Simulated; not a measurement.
# In_Sr-N_O in SrO (Fm-3m), charge 0, part 2 of 2

One charge state (0) of a complex in SrO (Fm-3m), run in a cell of 54 host atoms with 1 Sr and 1 O taken out and 1 In and 1 N put in.

Plane-wave PAW DFT, r2SCAN; relaxation and single points of a defect supercell.

So far: Set-up; Relaxing the atoms, r2SCAN.

### 3. Single point

Level of this step: plane-wave PAW DFT, r2SCAN; single point of a neutral defect supercell on the structure relaxed with r2SCAN; PAW set soft_1.

The relaxed structure is kept and the sampling changed to a 2×2×2 shifted mesh. This run also reports how far each state near the gap is spread.

The sampling is now a 2×2×2 shifted mesh.

q0.point/input.yaml

```yaml
crystal:
  checkpoint: "../q0.relax.run"
  host: checkpoint
basis:
  ecutwfc: 500
  xc_grid: 2
hamiltonian:
  xc: r2scan
  pseudopotentials: { kind: paw, paw: { folder: soft_1 } }
kpoints:
  mp_grid: { grid: [2, 2, 2], shift: [0.5, 0.5, 0.5] }
scf:
  occupations: { method: fermi_dirac, width: 0.01 }
  max_iter: 100
output:
  forces: true
  eigenvalues: true
  charged_corrections:
    epsilon: 3.86
    static_epsilon: 21.43
    defect_position: [0.416667, 0.583333, 0.583333]
  eigenstates: { localisation: true }
  populations: true
  band_densities: [{ bands: [v1, v1] }, { bands: [c1, c1] }]
  write_density: true
  write_potential: true
  volumetric_format: npy
  elf: true
checkpoint:
  read: "../q0.relax.run"
  write: "../q0.point.run"
  compress: false
  write_wavefunctions: false
  write_every: 100000
```

Launch:

```
$ dft run input.yaml --threads 4 --pin off --max-ram 15073MiB --backend cpu --events-out ev --progress --plain --runs-dir out
```

Numbers of over 12 decimals in the logs are rounded to 6 here.

The log of the run:

```text
[...]
crystal.checkpoint: the structure is that of <dir>, a `relax` run, at its step 10: its result, under r2scan at a charge of 0 e; 54 atoms read, 0 with a starting moment; crystal.structure_sha256 for this input is
[...]
Crystal: 54 atoms, lattice volume = 927.516 Å³
Basis set: ecut = 500 eV, 23505 PW (Γ), exchange–correlation on 160×160×160 points (8 copies of the dense FFT grid, shifted against one another)
Bands: 271, of which v1, the nominal top of the filled ones, is band 217 counted from 1 (216 counted from 0)
Symmetry: 1 space group operations
[...]
k-points: 4 of 8 (time reversal used)
[...]
Stability of the state it starts from, as read at its close in the unpolarized treatment: not read negative (Ritz values of 1 − χ₀K, real part plus size of imaginary part, from 1.0 to 1.4, by its mixing steps under no symmetry)
[...]
SCF iter   1: F=—  HF=-113298.769515 eV  |F-HF|=—  |Δ(HF+E_count)|=         —  Δρ=5.95e-4  dr2=3.39e-3  dr2_τ=1.76e-4  ethr=3.75e-7  ⟨swp⟩=14.0  Hψ=10685  notcnv=0  defer=18
eigensolver tolerance schedule calibrated: the retry pair's looser diagonalisation under-reported the residual by θ = 0.52 (0.13/decade); [...]
[...]
SCF iter   2: F=—  HF=-113298.768808 eV  |F-HF|=—  |Δ(HF+E_count)|=   7.07e-4  Δρ=2.91e-4  dr2=3.71e-4  dr2_τ=1.32e-4  ethr=3.75e-7  ⟨swp⟩=2.0  Hψ=2012  notcnv=0  defer=35
[...]
SCF iter   6: F=-113298.770485 eV  HF=-113298.770485 eV  |F-HF|=3.68e-9  |Δ(HF+E_count)|=   1.08e-7  Δρ=2.61e-6  dr2=3.92e-8  dr2_τ=6.82e-9  ethr=1.31e-11  ⟨swp⟩=16.2  Hψ=10464  notcnv=0
SCF 1 converged in 6 iterations: F = -113298.770485 eV  dr2 = 3.92e-8
[...]
SCF converged after 6 iterations
Free energy (F): -113298.770485 eV
[...]
Internal energy: -113298.770485 eV  (E = F + TS)
E sigma→0 (E₀):  -113298.770485 eV
Fermi energy:    9.941745 eV
[...]
--- Forces (eV/Å), atoms counted from 1 ---
  atom   1  Sr     0.00293145    -0.00139212    -0.00236997
  atom   2  O     -0.01055610    -0.00277342    -0.00200393
  [... 8 atoms left out ...]
  atom  11  Sr    -0.00566571    -0.00253829    -0.00864439
  [... 3 atoms left out ...]
  atom  15  Sr    -0.00476101    -0.01221667    -0.00413723
  [... 11 atoms left out ...]
  atom  27  In    -0.00165926    -0.00404183    -0.00166365
  [... 1 atom left out ...]
  atom  29  Sr     0.00307478     0.00892364     0.00012608
  atom  30  O      0.00178759    -0.00222358    -0.00326874
  [... 2 atoms left out ...]
  atom  33  Sr     0.00323175     0.00048936     0.01046928
  atom  34  O      0.00415974     0.00629524    -0.00165344
  [... 1 atom left out ...]
  atom  36  N      0.01366991    -0.00979922    -0.00066579
  [... 11 atoms left out ...]
  atom  48  O     -0.00781950     0.00334244     0.00179397
  [... 3 atoms left out ...]
  atom  52  O     -0.00897341     0.00092902    -0.00990992
  [... 2 atoms left out ...]
  max |Σ_I F_I| component: 8.92e-3 eV/Å
--- Band table (eV) ---
[...]
[... further k-points left out ...]
--- Löwdin populations: 54 sites ---
  site symbol       q [e]
     0     Sr      8.3329
     1      O      7.3713
  [... 8 atoms left out ...]
    10     Sr      8.3281
  [... 3 atoms left out ...]
    14     Sr      8.3348
  [... 11 atoms left out ...]
    26     In     12.3651
  [... 1 atom left out ...]
    28     Sr      8.3280
    29      O      7.2306
  [... 2 atoms left out ...]
    32     Sr      8.3347
    33      O      7.3040
  [... 1 atom left out ...]
    35      N      6.4609
  [... 11 atoms left out ...]
    47      O      7.2304
  [... 3 atoms left out ...]
    51      O      7.3039
  [... 2 atoms left out ...]
  spilling = 0.017425 (of n_electrons = 434.000000)
--- Band densities, each state counted as filled ---
  window                                       electrons  max residual (eV)  cut levels
  bands: [v1, v1]                               2.000000             2.0e-9           0
  bands: [c1, c1]                               2.000000             3.3e-4           0
```

The job ended after 2.1 min (4 threads of Arm Neoverse V2, shared host; peak memory 5.8 GiB).

Under r2SCAN at a 2×2×2 shifted mesh the largest force component on this structure is 0.01 eV/Å.

From eigenstates.tsv, first k-point; energies on the run's zero. The participation number counts the atoms that a state is spread over, of 54; bands count from 0.

```
spin  band  energy (eV)  occupation  participation  largest share on  share
both   211        7.322        2.00           23.4               O26   0.08
both   212        7.392        2.00           23.5               O22   0.07
both   213        7.402        2.00           21.1               O22   0.07
both   214        7.756        2.00            5.2               N36   0.39
both   215        8.503        2.00            1.9               N36   0.73
both   216        8.516        2.00            1.9               N36   0.72
both   217       11.358        0.00           11.5              In27   0.23
both   218       11.816        0.00           47.7              Sr37   0.03
both   219       11.828        0.00           47.3              Sr17   0.04
both   220       11.870        0.00           47.7              Sr53   0.03
both   221       12.294        0.00           46.3              Sr37   0.04
```

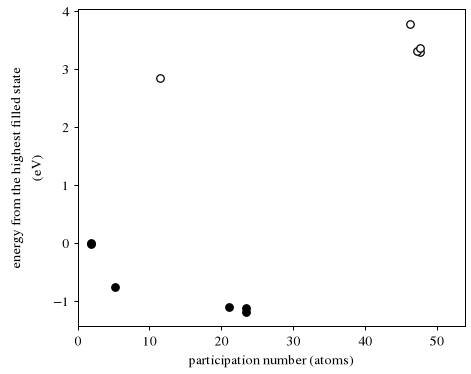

States next to the filling edge at the first k-point: energy against spread. Filled marks are occupied, open marks empty.

Under r2SCAN at the first k-point of a 2×2×2 shifted mesh, the highest filled state is spread over 2 of 54 atoms, and the lowest empty one, 2.84 eV above it, is spread over 11 of 54 atoms.

Valence electrons by atom (Löwdin), nearest atoms first, with the excess over far atoms of the same element, which can also hold differences between inequivalent host sites (the log counts sites from 0):

```
atom  distance from the centre (Å)  electrons  excess
 N36                          0.98      6.461       -
In27                          1.17     12.365       -
 O48                          2.83      7.230  -0.144
 O30                          2.83      7.231  -0.144
Sr15                          2.86      8.335   0.004
Sr33                          2.86      8.335   0.004
Sr29                          2.90      8.328  -0.003
Sr11                          2.90      8.328  -0.003
```

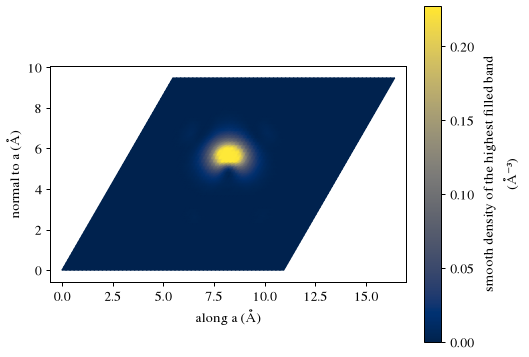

Smooth density of the highest filled band in the ac plane at fractional y = 0.583, through the centre.

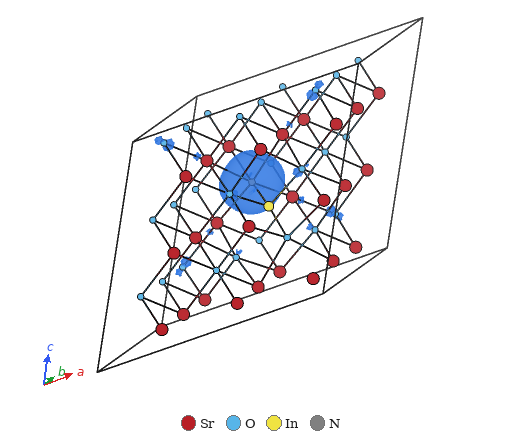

Surface of smooth density of the highest filled band = 0.029 Å⁻³, which holds about 70 % of the integral of its size. Bonds to atoms that aren't drawn are left out.

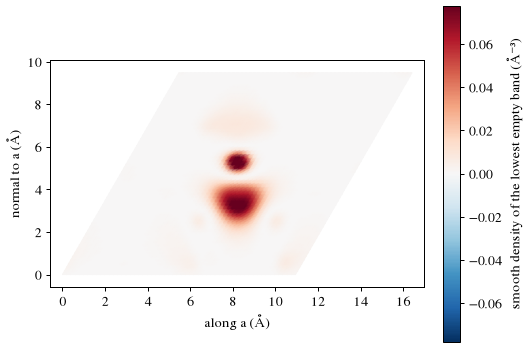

Smooth density of the lowest empty band in the ac plane at fractional y = 0.583, through the centre.

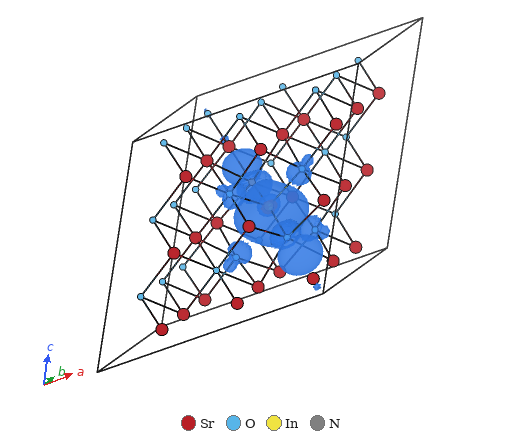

Surfaces of smooth density of the lowest empty band = ±0.015 Å⁻³, which hold about 50 % of the integral of its size. The two colours are the two signs. Bonds to atoms that aren't drawn are left out.

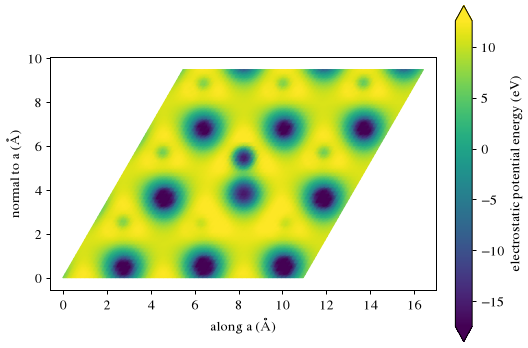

Electrostatic potential energy in the ac plane at fractional y = 0.583, through the centre. With pseudopotentials it is smooth inside the atoms' cores, unlike the true potential.

From the caveats of place-levels on the r2SCAN run of this state at a 2×2×2 shifted mesh, each cut to its opening words:

- charge 0: its alignment with the host at atomic sites is doubtful: the cell is too small to show whether the defect's potential has decayed: take a larger one
- charge 0: the far atoms show a dipole or second moment of the defect's charge, for which the correction takes or leaves out 0.173 eV: further moments aren't read, and [...]

### 4. Outcome

- charge: 0
- total moment: none, the run has no spin polarisation
- energy gained in the first finished relaxation of this state as set up: 1.23 eV, from the randomly displaced start
- largest displacement from the ideal sites: 0.52 Å
- atoms nearest to the centre: N 0.98, In 1.17, O 2.83, O 2.83, Sr 2.86, Sr 2.86, Sr 2.90, Sr 2.90 Å
- highest filled state at the first k-point: spread over 2 of 54 atoms
- lowest empty state at the first k-point: 2.84 eV above it, spread over 11 of 54 atoms

In words: At charge 0 the cell relaxes by 1.23 eV from its start (a figure that depends in part on that start) in its first finished relaxation; after the last one (r2SCAN) atoms stand up to 0.52 Å from the ideal sites; at the first k-point the highest filled state is spread over 2 of 54 atoms and the lowest empty one lies 2.84 eV above it. place-levels (r2SCAN) holds charge 0 at 0 μB, and puts (+1/0) at 1.18 eV and (0/−1) at 2.97 eV above the valence top, with a gap of 3.80 eV. The energy fell by 1.235 eV from the randomly displaced start; against the sites as typed, O46 ends farthest off, by 0.52 Å, once the mean shift is taken out. What this leaves open: r2SCAN makes the gap too small and tends to spread out bound carriers; spin–orbit coupling, which can matter with heavy atoms, is left out.

[Logs are printed without paths, hosts, clocks, repeated set-up lines and the standing remarks that a program may print on its own settings, such as how far it seeks lower states.]

[Hosts, paths, dates, database ids (printed as entryN), source tags and the programs' standing remarks are cut or masked in the printed files.]

[A defect's name tells the site on which it was built; relaxed atoms can leave that site.]

[For some hosts the program warned that the k-mesh of the response run may be too coarse for force constants and the static dielectric constant; such warnings are not shown here.]
